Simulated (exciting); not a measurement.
Consider LaF3, space group I4/mmm.

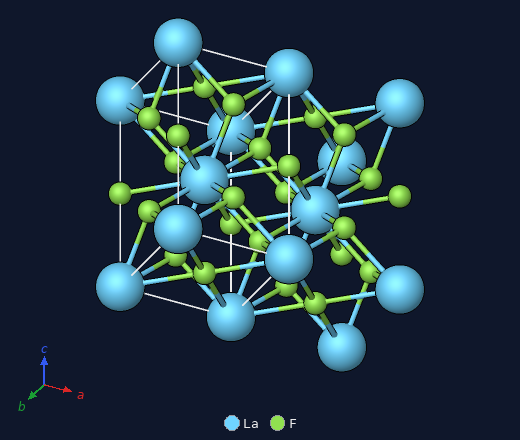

The structure (lanthanum blue, fluorine green). 2×1×1 conventional cells are drawn. Some periodic images of atoms are drawn too.

```xyz
4
Lattice="-1.8845 1.8845 3.2880 1.8845 -1.8845 3.2880 1.8845 1.8845 -3.2880" Properties=species:S:1:pos:R:3 pbc="T T T"
La    0.0000    0.0000    0.0000
F     0.0000    0.0000    3.2880
F     0.0000    1.8845    1.6440
F     1.8845    0.0000    1.6440
```

Absorber: atom 2, with 8 F at 2.50 Å and 4 La at 2.67 Å (distorted cuboctahedral, site symmetry 4/mmm). Method: exciting, all-electron LAPW+lo, LDA, exchange and screened direct term (singlet BSE), 4×4×4 shifted k points, 31 conduction bands, |G+q| up to 3 bohr⁻¹, full RPA screening with nempty = 53, Lorentzian half width 0.45 eV.

**Question.** What does the F K spectrum look like, and is there a bound core exciton?

Bound core exciton? Yes on this mesh: the first bright state (over 5 % of the brightest) lies at -1.47 eV from the Kohn–Sham onset. Maxima (height): -1.2 eV (0.57), 0.7 eV (1.00), 9.8 eV (0.63), 13.2 eV (0.59), 16.6 eV (0.25) and 19.3 eV (0.20).

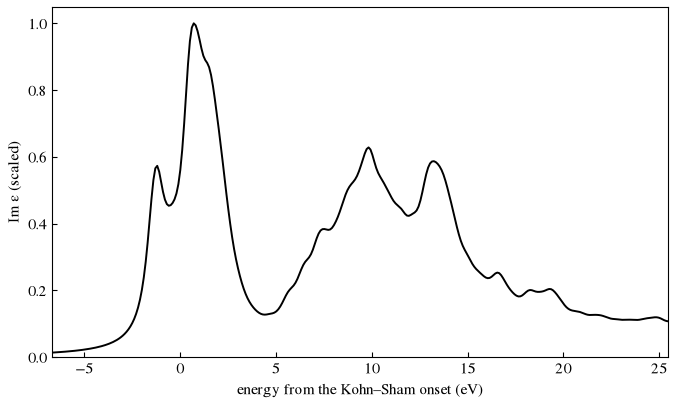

Energy from the Kohn–Sham onset, core level to the lowest empty state found on the meshes used; Im ε in relative units.

A mesh of 64 points doesn't converge binding energies, and fine structure above the first lines is partly noise of the mesh. The kernel cutoff is low for a compact core orbital, so the effect of exchange is a lower bound. The zero comes from the unshifted 4×4×6 ground-state mesh; it is exact only where the band minimum lies on that mesh. The Kohn–Sham onset, 652 eV, is no photon energy: the scale needs a rigid shift. No quasiparticle correction widens the gap or stretches the bands. Vibrations and energy-dependent lifetimes are left out. The structure is a published determination, not relaxed.

Measured cost of the runs behind these results (exciting, LDA, LAPW, LaF3, 4 atoms), all on 2 MPI ranks of Arm Neoverse V1, shared host:

| run | k-mesh | empty bands | wall time |
| --- | --- | --- | --- |
| SCF | 4×4×6 | – | 32 s |
| core-level BSE, from stored matrix elements | 4×4×4 | 31 | 16 min |

Each time is that of one step. Some steps read the files of earlier runs, which need not all be listed here.

[Banner, clock and machine lines of the logs are left out without a mark of their own.]

[Logs are printed without paths, hosts, clocks, repeated set-up lines and the standing remarks that a program may print on its own settings, such as how far it seeks lower states.]

[Hosts, paths, dates, database ids (printed as entryN), source tags and the programs' standing remarks are cut or masked in the printed files.]
